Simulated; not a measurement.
# How far exchange reaches in TlNiF₃

TlNiF₃ (space group Pm3̄m, No. 221), a = 4.087 Å. The couplings belong to the antiferromagnetic state, calculated with the LDA+U functional (a plane-wave cutoff of 420 eV and 4 × 8 × 8 k-points for the magnetic cell of 10 atoms), with U = 6 eV on Ni d; the moments are 1.72 μB on Ni, counted near the atoms alone. They come from small turns of the moments, whose directions were held while everything else could respond. Energies follow E = −Σ J(ij) e(i)·e(j) over all i ≠ j (each pair enters twice) with unit vectors e; J > 0 favours parallel moments.

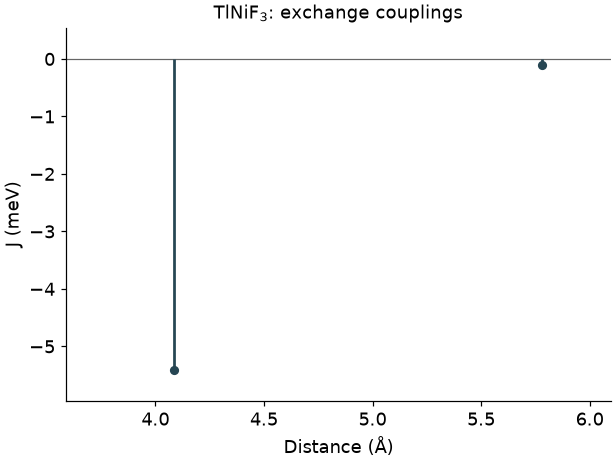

The strongest coupling, −5.41 meV, joins Ni–Ni pairs 4.09 Å apart (6 neighbours) and favours antiparallel moments. No pair farther apart than 4.09 Å has more than a tenth of the largest coupling. As a check, the couplings were set against total energies of other collinear orders: the costliest of the three lies 68.6 meV a magnetic atom above this state in self-consistent runs, and 64.9 meV by the couplings. In experiment too, the crystal is an antiferromagnet. The cell is a computed one from the Materials Project, not a measured one.

Measured cost of the runs behind these results (LDA+U, spin-polarised, TlNiF3, cutoff 420 eV), all on 4 threads of Arm Neoverse V1, shared host:

| run | atoms | k-mesh | wall time |
| --- | --- | --- | --- |
| SCF | 5 | 8×8×8 | 11 s |
| SCF | 10 | 8×8×4 | 12 s |
| SCF | 10 | 8×4×8 | 12 s |
| SCF, exchange couplings and bands, from a saved state | 10 | 4×8×8 | 4.3 min |

Each time is that of one step. Some steps read the files of earlier runs, which need not all be listed here.
